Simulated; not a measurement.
**CdSe: a two-dimensional strain map**

The task, for CdSe: map the energy over biaxial and axial strain.

Computed with an electronic-structure code (DFT PBE, scalar-relativistic, plane waves, PAW, unless a step's input says otherwise).

## (1) The structure to begin with

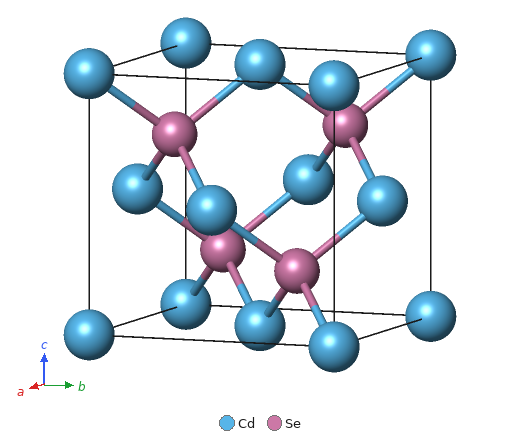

The starting structure, seen slightly off an axis (cadmium blue, selenium pink). Atoms on the faces are drawn again on the opposite ones. The cell drawn here is the conventional one.

Structure file:

```cif
data_structure
_symmetry_space_group_name_H-M 'P 1'
_symmetry_Int_Tables_number 1
_cell_length_a 4.3420
_cell_length_b 4.3420
_cell_length_c 4.3420
_cell_angle_alpha 60.000
_cell_angle_beta 60.000
_cell_angle_gamma 60.000
_cell_volume 57.88
loop_
_atom_site_label
_atom_site_type_symbol
_atom_site_fract_x
_atom_site_fract_y
_atom_site_fract_z
_atom_site_occupancy
Cd1 Cd 0.00000 0.00000 0.00000 1
Se1 Se 0.75000 0.75000 0.75000 1
```

It goes back to an entry of the Materials Project, which need not be the stable form.

The cell is taken as given, not relaxed at this level.

## (2) The reference cell

The reference gives a free energy of -13724.7906 eV, pressure 1.29 GPa, largest force 0.000 eV/Å and gap on the mesh 0.55 eV. It was computed beforehand with the settings of the runs below.

## (3) Setting up a two-dimensional strain map

The cell is strained by p along both x and y and by q along z, with fractional coordinates fixed.

## (4) Point p = -0.050, q = -0.050

input.yaml

```yaml
crystal:
  lattice:
    - [0.0, 2.9167576387, 2.9167576387]
    - [2.9167576387, 0.0, 2.9167576387]
    - [2.9167576387, 2.9167576387, 0.0]
  atoms:
    - { symbol: Cd, position: [0.0, 0.0, 0.0] }
    - { symbol: Se, position: [0.75, 0.75, 0.75] }
basis:
  ecutwfc: 420
kpoints:
  mp_grid: { grid: [10, 10, 10] }
hamiltonian:
  xc: pbe
scf:
  occupations: { method: gaussian, width: 0.05 }
output:
  forces: true
  stress: true
  eigenvalues: true
```

Command:

```bash
> dft run input.yaml --threads 1 --pin off --max-ram 1228MiB --backend cpu --events-out ev --progress --plain --runs-dir out
```

The program printed, cut to the lines that bear on the results:

```text
Warning: RAYON_NUM_THREADS=1 ignored (pool sized by the plan → 1); use --threads N
[...]
Pseudopotentials: kind: paw
Pseudopotential: Cd, paw, valence charge 20, recommended cutoff 420 eV (normal), Cd.paw
Pseudopotential: Se, paw, valence charge 16, recommended cutoff 420 eV (normal), Se.paw
Functional definition: PBE
[...]
Crystal: 2 atoms, lattice volume = 49.628 Å³
Basis set: ecut = 420 eV, 941 PW (Γ), exchange–correlation on 60×60×60 points (8 copies of the dense FFT grid, shifted against one another)
Bands: 22, of which v1, the nominal top of the filled ones, is band 18 counted from 1 (17 counted from 0)
Symmetry: 24 space group operations
Space group: F-43m (ITA 216), of the structure as read, at distance tolerance 3.7e-5 Å
k-points: 47 of 1000 (time reversal used)
[...]
SCF iter   1: F=—  HF=-13724.476264 eV  |F-HF|=—  |Δ(HF+E_count)|=         —  Δρ=7.84e-4  dr2=4.93e-4  ethr=1.77e-3  ⟨swp⟩=5.9  Hψ=4481  notcnv=0
[...]
SCF iter   6: F=-13724.477082 eV  HF=-13724.477082 eV  |F-HF|=1.86e-9  |Δ(HF+E_count)|=   2.26e-8  Δρ=1.88e-6  dr2=9.10e-10  ethr=2.36e-11  ⟨swp⟩=2.0  Hψ=3353  notcnv=0
[...]
SCF converged after 6 iterations
Free energy (F): -13724.477082 eV
[...]
E sigma→0 (E₀):  -13724.477082 eV
Fermi energy:    9.864347 eV
[...]
--- Forces (eV/Å), atoms counted from 1 ---
  atom   1  Cd    -0.00000000    -0.00000000    -0.00000000
  atom   2  Se     0.00000000    -0.00000000    -0.00000000
[...]
--- Stress (GPa, compression-positive) ---
       12.349874      -0.000000      -0.000000
       -0.000000      12.349874       0.000000
       -0.000000       0.000000      12.349874
  P = ⅓ Tr σ = 12.3499 GPa (123.499 kbar)
--- Band table (eV; the first three rows and the last of 47) ---
  k-point 0: bands = ["-92.5116", "-53.5851", "-53.5851", "-53.5851", "-37.5265", "-37.5265", "-37.5265", "-37.5210", "-37.5210", "-3.9551", "0.9858", "0.9858", "0.9858", "1.5150", "1.5150", "9.4334", "9.4334", "9.4334", "10.2921", "15.3484", "15.3484", "15.3484"]
[...]
```

It took 1.5 s on 1 thread of an x86-64 CPU, shared host; peak memory 0.42 GiB.

## (5) Point p = -0.050, q = 0.000

Edit input.yaml of step 4 so:

```diff
@@ -2,4 +2,4 @@
   lattice:
-    - [0.0, 2.9167576387, 2.9167576387]
-    - [2.9167576387, 0.0, 2.9167576387]
+    - [0.0, 2.9167576387, 3.0702711986]
+    - [2.9167576387, 0.0, 3.0702711986]
     - [2.9167576387, 2.9167576387, 0.0]
```

Command:

```bash
> dft run input.yaml --threads 1 --pin off --max-ram 1228MiB --backend cpu --events-out ev --progress --plain --runs-dir out
```

The program printed, cut to the lines that bear on the results:

```text
Warning: RAYON_NUM_THREADS=1 ignored (pool sized by the plan → 1); use --threads N
[...]
[... 4 set-up lines as earlier in the session ...]
[...]
Crystal: 2 atoms, lattice volume = 52.241 Å³
Basis set: ecut = 420 eV, 1015 PW (Γ), exchange–correlation on 60×60×60 points (8 copies of the dense FFT grid, shifted against one another)
Bands: 22, of which v1, the nominal top of the filled ones, is band 18 counted from 1 (17 counted from 0)
Symmetry: 8 space group operations
Space group: I-4m2 (ITA 119), of the structure as read, at distance tolerance 3.7e-5 Å
k-points: 102 of 1000 (time reversal used)
[...]
SCF iter   1: F=—  HF=-13724.636373 eV  |F-HF|=—  |Δ(HF+E_count)|=         —  Δρ=8.52e-4  dr2=7.07e-4  ethr=1.77e-3  ⟨swp⟩=5.9  Hψ=9676  notcnv=0
[...]
SCF iter   6: F=-13724.637082 eV  HF=-13724.637082 eV  |F-HF|=3.18e-9  |Δ(HF+E_count)|=   2.59e-8  Δρ=2.28e-6  dr2=1.40e-9  ethr=3.05e-11  ⟨swp⟩=2.0  Hψ=8020  notcnv=0
[...]
SCF converged after 6 iterations
Free energy (F): -13724.637082 eV
[...]
E sigma→0 (E₀):  -13724.637082 eV
Fermi energy:    9.000916 eV
[...]
--- Forces (eV/Å), atoms counted from 1 ---
  atom   1  Cd    -0.00000000     0.00000000     0.00000000
  atom   2  Se     0.00000000    -0.00000000     0.00000000
[...]
--- Stress (GPa, compression-positive) ---
        7.960638       0.000000      -0.000000
        0.000000       7.960638       0.000000
        0.000000       0.000000       7.366585
  P = ⅓ Tr σ = 7.7626 GPa (77.626 kbar)
--- Band table (eV; the first three rows and the last of 102) ---
  k-point 0: bands = ["-93.2005", "-54.2758", "-54.2758", "-54.2647", "-38.2262", "-38.2262", "-38.2245", "-38.2168", "-38.2125", "-4.4392", "0.3713", "0.3982", "0.3982", "0.8365", "0.8581", "8.4640", "8.6540", "8.6540", "9.3453", "14.5434", "14.5487", "14.5487"]
[...]
```

Wall time 3.2 s (1 thread of an x86-64 CPU, shared host); peak memory 0.47 GiB.

## (6) p = -0.050, q = 0.050

Edit input.yaml of step 5 so:

```diff
@@ -2,4 +2,4 @@
   lattice:
-    - [0.0, 2.9167576387, 3.0702711986]
-    - [2.9167576387, 0.0, 3.0702711986]
+    - [0.0, 2.9167576387, 3.2237847585]
+    - [2.9167576387, 0.0, 3.2237847585]
     - [2.9167576387, 2.9167576387, 0.0]
```

Command:

```bash
> dft run input.yaml --threads 1 --pin off --max-ram 1228MiB --backend cpu --events-out ev --progress --plain --runs-dir out
```

The program printed, cut to the lines that bear on the results:

```text
[...]
SCF converged after 6 iterations
Free energy (F): -13724.720216 eV
[...]
E sigma→0 (E₀):  -13724.720216 eV
Fermi energy:    8.214042 eV
[...]
--- Forces (eV/Å), atoms counted from 1 ---
  atom   1  Cd    -0.00000000    -0.00000000     0.00000000
  atom   2  Se     0.00000000     0.00000000    -0.00000000
[...]
--- Stress (GPa, compression-positive) ---
        4.686543       0.000000       0.000000
        0.000000       4.686543       0.000000
        0.000000       0.000000       2.920962
  P = ⅓ Tr σ = 4.0980 GPa (40.980 kbar)
--- Band table (eV; the first three rows and the last of 102) ---
  k-point 0: bands = ["-93.8387", "-54.9162", "-54.9162", "-54.8937", "-38.8568", "-38.8548", "-38.8548", "-38.8364", "-38.8332", "-4.8741", "-0.1969", "-0.1445", "-0.1445", "0.2137", "0.2444", "7.5717", "7.9585", "7.9585", "8.4663", "13.8411", "13.8411", "13.8511"]
[...]
```

It took 3.3 s on 1 thread of an x86-64 CPU, shared host; peak memory 0.48 GiB.

## (7) Point p = 0.000, q = -0.050

Edit input.yaml of step 6 so:

```diff
@@ -2,5 +2,5 @@
   lattice:
-    - [0.0, 2.9167576387, 3.2237847585]
-    - [2.9167576387, 0.0, 3.2237847585]
-    - [2.9167576387, 2.9167576387, 0.0]
+    - [0.0, 3.0702711986, 2.9167576387]
+    - [3.0702711986, 0.0, 2.9167576387]
+    - [3.0702711986, 3.0702711986, 0.0]
   atoms:
```

Command:

```bash
> dft run input.yaml --threads 1 --pin off --max-ram 1228MiB --backend cpu --events-out ev --progress --plain --runs-dir out
```

The program printed, cut to the lines that bear on the results:

```text
Warning: RAYON_NUM_THREADS=1 ignored (pool sized by the plan → 1); use --threads N
[...]
[... 4 set-up lines as earlier in the session ...]
[...]
Crystal: 2 atoms, lattice volume = 54.990 Å³
Basis set: ecut = 420 eV, 1081 PW (Γ), exchange–correlation on 60×60×60 points (8 copies of the dense FFT grid, shifted against one another)
Bands: 22, of which v1, the nominal top of the filled ones, is band 18 counted from 1 (17 counted from 0)
[... 1 set-up line as earlier in the session ...]
Space group: I-4m2 (ITA 119), of the structure as read, at distance tolerance 3.8e-5 Å
k-points: 102 of 1000 (time reversal used)
[...]
SCF iter   1: F=—  HF=-13724.738013 eV  |F-HF|=—  |Δ(HF+E_count)|=         —  Δρ=9.42e-4  dr2=9.99e-4  ethr=1.77e-3  ⟨swp⟩=5.9  Hψ=9619  notcnv=0
[...]
SCF iter   6: F=-13724.738599 eV  HF=-13724.738599 eV  |F-HF|=8.80e-9  |Δ(HF+E_count)|=   2.19e-7  Δρ=2.76e-6  dr2=2.92e-9  ethr=2.68e-10  ⟨swp⟩=2.2  Hψ=8221  notcnv=0
[...]
SCF converged after 6 iterations
Free energy (F): -13724.738599 eV
[...]
E sigma→0 (E₀):  -13724.738599 eV
Fermi energy:    8.180077 eV
[...]
--- Forces (eV/Å), atoms counted from 1 ---
  atom   1  Cd     0.00000000    -0.00000000     0.00000000
  atom   2  Se    -0.00000000     0.00000000    -0.00000000
[...]
--- Stress (GPa, compression-positive) ---
        3.939007       0.000000      -0.000000
        0.000000       3.939007      -0.000000
       -0.000000      -0.000000       4.523836
  P = ⅓ Tr σ = 4.1340 GPa (41.340 kbar)
--- Band table (eV; the first three rows and the last of 102) ---
  k-point 0: bands = ["-93.8635", "-54.9411", "-54.9298", "-54.9298", "-38.8952", "-38.8912", "-38.8871", "-38.8871", "-38.8809", "-4.9091", "-0.2015", "-0.2015", "-0.1805", "0.1940", "0.2113", "7.7551", "7.7551", "7.9039", "8.4563", "13.7661", "13.7698", "13.7698"]
[...]
```

Wall time 3.3 s (1 thread of an x86-64 CPU, shared host); peak memory 0.48 GiB.

## (8) p = 0.000, q = 0.050

Edit input.yaml of step 7 so:

```diff
@@ -2,4 +2,4 @@
   lattice:
-    - [0.0, 3.0702711986, 2.9167576387]
-    - [3.0702711986, 0.0, 2.9167576387]
+    - [0.0, 3.0702711986, 3.2237847585]
+    - [3.0702711986, 0.0, 3.2237847585]
     - [3.0702711986, 3.0702711986, 0.0]
```

Command:

```bash
> dft run input.yaml --threads 1 --pin off --max-ram 1228MiB --backend cpu --events-out ev --progress --plain --runs-dir out
```

The program printed, cut to the lines that bear on the results:

```text
[...]
SCF converged after 6 iterations
Free energy (F): -13724.787014 eV
[...]
E sigma→0 (E₀):  -13724.787014 eV
Fermi energy:    6.655871 eV
[...]
--- Forces (eV/Å), atoms counted from 1 ---
  atom   1  Cd    -0.00000000    -0.00000000    -0.00000000
  atom   2  Se     0.00000000     0.00000000     0.00000000
[...]
--- Stress (GPa, compression-positive) ---
       -0.644017       0.000000       0.000000
       -0.000000      -0.644017       0.000000
        0.000000       0.000000      -1.627754
  P = ⅓ Tr σ = -0.9719 GPa (-9.719 kbar)
--- Band table (eV; the first three rows and the last of 102) ---
  k-point 0: bands = ["-95.0917", "-56.1635", "-56.1635", "-56.1521", "-40.1017", "-40.1017", "-40.1017", "-40.0937", "-40.0914", "-5.7762", "-1.3036", "-1.2832", "-1.2832", "-0.9983", "-0.9908", "6.3018", "6.4580", "6.4580", "6.8495", "12.3433", "12.3433", "12.3623"]
[...]
```

Run time: 4 s. Hardware: 1 thread of an x86-64 CPU, shared host; peak memory 0.49 GiB.

## (9) Point p = 0.050, q = -0.050

Edit input.yaml of step 8 so:

```diff
@@ -2,5 +2,5 @@
   lattice:
-    - [0.0, 3.0702711986, 3.2237847585]
-    - [3.0702711986, 0.0, 3.2237847585]
-    - [3.0702711986, 3.0702711986, 0.0]
+    - [0.0, 3.2237847585, 2.9167576387]
+    - [3.2237847585, 0.0, 2.9167576387]
+    - [3.2237847585, 3.2237847585, 0.0]
   atoms:
```

Command:

```bash
> dft run input.yaml --threads 1 --pin off --max-ram 1228MiB --backend cpu --events-out ev --progress --plain --runs-dir out
```

The program printed, cut to the lines that bear on the results:

```text
Warning: RAYON_NUM_THREADS=1 ignored (pool sized by the plan → 1); use --threads N
[...]
[... 4 set-up lines as earlier in the session ...]
[...]
Crystal: 2 atoms, lattice volume = 60.626 Å³
Basis set: ecut = 420 eV, 1177 PW (Γ), exchange–correlation on 60×60×64 points (8 copies of the dense FFT grid, shifted against one another)
Bands: 22, of which v1, the nominal top of the filled ones, is band 18 counted from 1 (17 counted from 0)
[... 1 set-up line as earlier in the session ...]
Space group: I-4m2 (ITA 119), of the structure as read, at distance tolerance 3.9e-5 Å
k-points: 102 of 1000 (time reversal used)
[...]
SCF iter   1: F=—  HF=-13724.772908 eV  |F-HF|=—  |Δ(HF+E_count)|=         —  Δρ=1.20e-3  dr2=1.89e-3  ethr=1.77e-3  ⟨swp⟩=5.9  Hψ=9768  notcnv=0
[...]
SCF iter   6: F=-13724.773176 eV  HF=-13724.773176 eV  |F-HF|=1.45e-8  |Δ(HF+E_count)|=   3.98e-7  Δρ=2.73e-6  dr2=3.58e-9  ethr=2.78e-10  ⟨swp⟩=5.2  Hψ=9503  notcnv=0
[...]
SCF converged after 6 iterations
Free energy (F): -13724.773176 eV
[...]
E sigma→0 (E₀):  -13724.773176 eV
Entropy (-TS):   -0.000000 eV (-0.000 meV/atom)
Fermi energy:    6.727761 eV
[...]
--- Forces (eV/Å), atoms counted from 1 ---
  atom   1  Cd    -0.00000000     0.00000000     0.00000000
  atom   2  Se     0.00000000     0.00000000     0.00000000
[...]
--- Stress (GPa, compression-positive) ---
       -1.527126      -0.000000      -0.000000
       -0.000000      -1.527126       0.000000
        0.000000       0.000000       0.010303
  P = ⅓ Tr σ = -1.0146 GPa (-10.146 kbar)
--- Band table (eV; the first three rows and the last of 102) ---
  k-point 0: bands = ["-95.0677", "-56.1506", "-56.1282", "-56.1282", "-40.0739", "-40.0711", "-40.0596", "-40.0596", "-40.0528", "-5.7443", "-1.2713", "-1.2713", "-1.2380", "-0.9789", "-0.9606", "6.3477", "6.3477", "6.5921", "6.8634", "12.3958", "12.4347", "12.4347"]
[...]
```

Wall time 3.6 s (1 thread of an x86-64 CPU, shared host); peak memory 0.49 GiB.

## (10) At p = 0.050, q = 0.000

Edit input.yaml of step 9 so:

```diff
@@ -2,4 +2,4 @@
   lattice:
-    - [0.0, 3.2237847585, 2.9167576387]
-    - [3.2237847585, 0.0, 2.9167576387]
+    - [0.0, 3.2237847585, 3.0702711986]
+    - [3.2237847585, 0.0, 3.0702711986]
     - [3.2237847585, 3.2237847585, 0.0]
```

Command:

```bash
> dft run input.yaml --threads 1 --pin off --max-ram 1228MiB --backend cpu --events-out ev --progress --plain --runs-dir out
```

The program printed, cut to the lines that bear on the results:

```text
[...]
SCF converged after 6 iterations
Free energy (F): -13724.751899 eV
[...]
E sigma→0 (E₀):  -13724.751899 eV
Entropy (-TS):   -0.000000 eV (-0.000 meV/atom)
Fermi energy:    5.996829 eV
[...]
--- Forces (eV/Å), atoms counted from 1 ---
  atom   1  Cd    -0.00000000    -0.00000000     0.00000000
  atom   2  Se     0.00000000     0.00000000    -0.00000000
[...]
--- Stress (GPa, compression-positive) ---
       -3.016040       0.000000       0.000000
        0.000000      -3.016040       0.000000
        0.000000       0.000000      -2.115362
  P = ⅓ Tr σ = -2.7158 GPa (-27.158 kbar)
--- Band table (eV; the first three rows and the last of 102) ---
  k-point 0: bands = ["-95.6595", "-56.7342", "-56.7230", "-56.7230", "-40.6528", "-40.6507", "-40.6456", "-40.6456", "-40.6414", "-6.1770", "-1.8085", "-1.8085", "-1.7919", "-1.5523", "-1.5469", "5.7415", "5.7415", "5.8667", "6.1270", "11.6878", "11.7126", "11.7126"]
[...]
```

It took 3.6 s on 1 thread of an x86-64 CPU, shared host; peak memory 0.49 GiB.

## (11) p = 0.050, q = 0.050

Edit input.yaml of step 10 so:

```diff
@@ -2,4 +2,4 @@
   lattice:
-    - [0.0, 3.2237847585, 3.0702711986]
-    - [3.2237847585, 0.0, 3.0702711986]
+    - [0.0, 3.2237847585, 3.2237847585]
+    - [3.2237847585, 0.0, 3.2237847585]
     - [3.2237847585, 3.2237847585, 0.0]
```

Command:

```bash
> dft run input.yaml --threads 1 --pin off --max-ram 1228MiB --backend cpu --events-out ev --progress --plain --runs-dir out
```

The program printed, cut to the lines that bear on the results:

```text
[...]
SCF converged after 6 iterations
Free energy (F): -13724.690265 eV
[...]
E sigma→0 (E₀):  -13724.690265 eV
Entropy (-TS):   -0.000000 eV (-0.000 meV/atom)
Fermi energy:    5.328970 eV
[...]
--- Forces (eV/Å), atoms counted from 1 ---
  atom   1  Cd    -0.00000000     0.00000000    -0.00000000
  atom   2  Se     0.00000000     0.00000000    -0.00000000
[...]
--- Stress (GPa, compression-positive) ---
       -4.040507       0.000000      -0.000000
        0.000000      -4.040507       0.000000
       -0.000000       0.000000      -4.040507
  P = ⅓ Tr σ = -4.0405 GPa (-40.405 kbar)
--- Band table (eV; the first three rows and the last of 47) ---
  k-point 0: bands = ["-96.2056", "-57.2724", "-57.2724", "-57.2724", "-41.1736", "-41.1736", "-41.1736", "-41.1721", "-41.1721", "-6.5676", "-2.3026", "-2.3026", "-2.3026", "-2.0847", "-2.0847", "5.1986", "5.1986", "5.1986", "5.4490", "11.0760", "11.0760", "11.0760"]
[...]
```

It took 1.9 s on 1 thread of an x86-64 CPU, shared host; peak memory 0.43 GiB.

## (12) Point p = -0.050, q = -0.025

Edit input.yaml of step 11 so:

```diff
@@ -2,5 +2,5 @@
   lattice:
-    - [0.0, 3.2237847585, 3.2237847585]
-    - [3.2237847585, 0.0, 3.2237847585]
-    - [3.2237847585, 3.2237847585, 0.0]
+    - [0.0, 2.9167576387, 2.9935144186]
+    - [2.9167576387, 0.0, 2.9935144186]
+    - [2.9167576387, 2.9167576387, 0.0]
   atoms:
```

Command:

```bash
> dft run input.yaml --threads 1 --pin off --max-ram 1228MiB --backend cpu --events-out ev --progress --plain --runs-dir out
```

The program printed, cut to the lines that bear on the results:

```text
[...]
SCF converged after 6 iterations
Free energy (F): -13724.567238 eV
[...]
E sigma→0 (E₀):  -13724.567238 eV
Fermi energy:    9.422141 eV
[...]
--- Forces (eV/Å), atoms counted from 1 ---
  atom   1  Cd    -0.00000000    -0.00000000     0.00000000
  atom   2  Se     0.00000000    -0.00000000     0.00000000
[...]
--- Stress (GPa, compression-positive) ---
        9.998455      -0.000000      -0.000000
       -0.000000       9.998455       0.000000
        0.000000       0.000000       9.791335
  P = ⅓ Tr σ = 9.9294 GPa (99.294 kbar)
--- Band table (eV; the first three rows and the last of 102) ---
  k-point 0: bands = ["-92.8630", "-53.9373", "-53.9373", "-53.9318", "-37.8859", "-37.8859", "-37.8823", "-37.8812", "-37.8763", "-4.2038", "0.6721", "0.6857", "0.6857", "1.1682", "1.1807", "8.9391", "9.0327", "9.0327", "9.8094", "14.9304", "14.9360", "14.9360"]
[...]
```

Wall time 3.1 s (1 thread of an x86-64 CPU, shared host); peak memory 0.47 GiB.

## (13) p = -0.050, q = 0.025

Edit input.yaml of step 12 so:

```diff
@@ -2,4 +2,4 @@
   lattice:
-    - [0.0, 2.9167576387, 2.9935144186]
-    - [2.9167576387, 0.0, 2.9935144186]
+    - [0.0, 2.9167576387, 3.1470279786]
+    - [2.9167576387, 0.0, 3.1470279786]
     - [2.9167576387, 2.9167576387, 0.0]
```

Command:

```bash
> dft run input.yaml --threads 1 --pin off --max-ram 1228MiB --backend cpu --events-out ev --progress --plain --runs-dir out
```

The program printed, cut to the lines that bear on the results:

```text
Warning: RAYON_NUM_THREADS=1 ignored (pool sized by the plan → 1); use --threads N
[...]
[... 4 set-up lines as earlier in the session ...]
[...]
Crystal: 2 atoms, lattice volume = 53.547 Å³
Basis set: ecut = 420 eV, 1047 PW (Γ), exchange–correlation on 60×60×60 points (8 copies of the dense FFT grid, shifted against one another)
Bands: 22, of which v1, the nominal top of the filled ones, is band 18 counted from 1 (17 counted from 0)
[... 2 set-up lines as earlier in the session ...]
k-points: 102 of 1000 (time reversal used)
[...]
SCF iter   1: F=—  HF=-13724.687071 eV  |F-HF|=—  |Δ(HF+E_count)|=         —  Δρ=8.95e-4  dr2=8.44e-4  ethr=1.77e-3  ⟨swp⟩=5.9  Hψ=9691  notcnv=0
[...]
SCF iter   6: F=-13724.687708 eV  HF=-13724.687708 eV  |F-HF|=4.45e-9  |Δ(HF+E_count)|=   5.36e-8  Δρ=2.33e-6  dr2=1.39e-9  ethr=6.47e-11  ⟨swp⟩=2.0  Hψ=8099  notcnv=0
[...]
SCF converged after 6 iterations
Free energy (F): -13724.687708 eV
[...]
E sigma→0 (E₀):  -13724.687708 eV
Fermi energy:    8.598650 eV
[...]
--- Forces (eV/Å), atoms counted from 1 ---
  atom   1  Cd    -0.00000000     0.00000000     0.00000000
  atom   2  Se     0.00000000     0.00000000     0.00000000
[...]
--- Stress (GPa, compression-positive) ---
        6.200664       0.000000      -0.000000
        0.000000       6.200664       0.000000
       -0.000000       0.000000       5.076528
  P = ⅓ Tr σ = 5.8260 GPa (58.260 kbar)
--- Band table (eV; the first three rows and the last of 102) ---
  k-point 0: bands = ["-93.5254", "-54.6018", "-54.6018", "-54.5850", "-38.5488", "-38.5487", "-38.5487", "-38.5348", "-38.5310", "-4.6624", "0.0820", "0.1219", "0.1219", "0.5188", "0.5463", "8.0082", "8.2963", "8.2963", "8.8982", "14.1844", "14.1844", "14.1846"]
[...]
```

It took 3.2 s on 1 thread of an x86-64 CPU, shared host; peak memory 0.48 GiB.

(Continued in part 2 of 2.)
